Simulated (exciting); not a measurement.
# The O K edge of Al₂O₃, electron and core hole interacting

Al₂O₃ in the hexagonal space group P6̄m2; a = 2.884 Å and c = 9.337 Å. The absorbing O atom has three Al at 1.80 Å as nearest neighbours. The all-electron program exciting solved the Bethe–Salpeter equation for the O K edge on LDA bands, with 25 empty bands on 6 × 6 × 1 k-points and a Lorentzian half width of 0.45 eV. The curves differ in how much of the interaction between the excited electron and the core hole they keep.

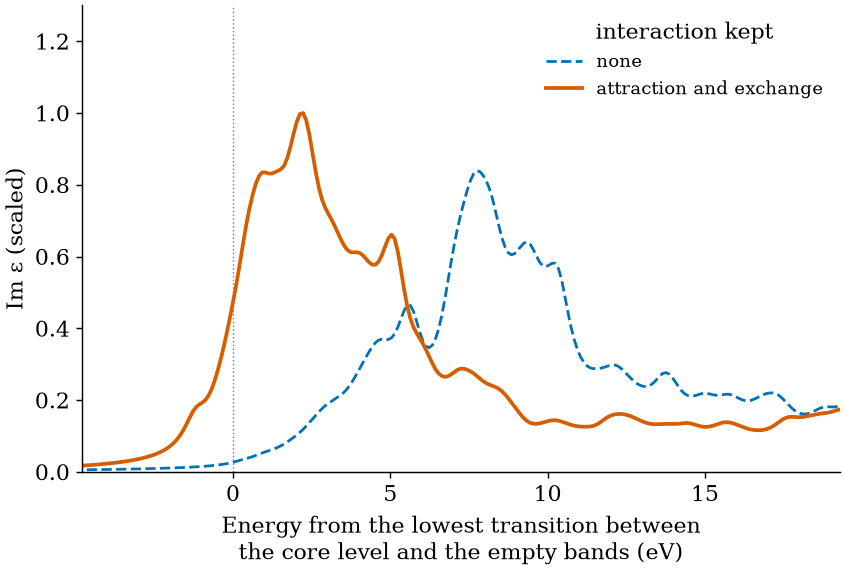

In the range drawn the curve without any interaction is highest at 7.8 eV, the one with the full interaction at 2.2 eV. Of the absorption drawn, the part below 3 eV rises from 5 to 42 %: the attraction between the electron and the hole moves weight down. The first bright line lies 1.2 eV below the plot's zero: there the electron is bound to the core hole, though the broadening merges the line with its neighbours. On 36 k-points such energies aren't converged. Leaving out the exchange part of the interaction changes the curve by at most 7 % of its height. With 36 k-points the small features at higher energy aren't all real. Absolute edge energies aren't given, since Kohn–Sham levels miss them by far. The crystal has two inequivalent O sites; this is one of them. Al₂O₃ normally takes another structure (R3̄c).

Values given without a source come from calculations.

Measured cost of the runs behind these results (exciting, LDA, LAPW, Al2O3, 5 atoms), on shared hosts:

| run | k-mesh | empty bands | hardware | wall time |
| --- | --- | --- | --- | --- |
| SCF | 6×6×2 | – | 2 MPI ranks of Arm Neoverse V1 | 4.7 min |
| core-level BSE, from stored matrix elements | 6×6×1 | 25 | 2 MPI ranks of Arm Neoverse V1 | 13 min |
| independent-particle core spectrum, from stored matrix elements | 6×6×1 | 25 | 2 threads of Arm Neoverse V1 | 1.5 s |
| core-level BSE without exchange, from stored matrix elements | 6×6×1 | 25 | 2 threads of Arm Neoverse V1 | 10 s |

Each time is that of one step. Some steps read the files of earlier runs, which need not all be listed here.
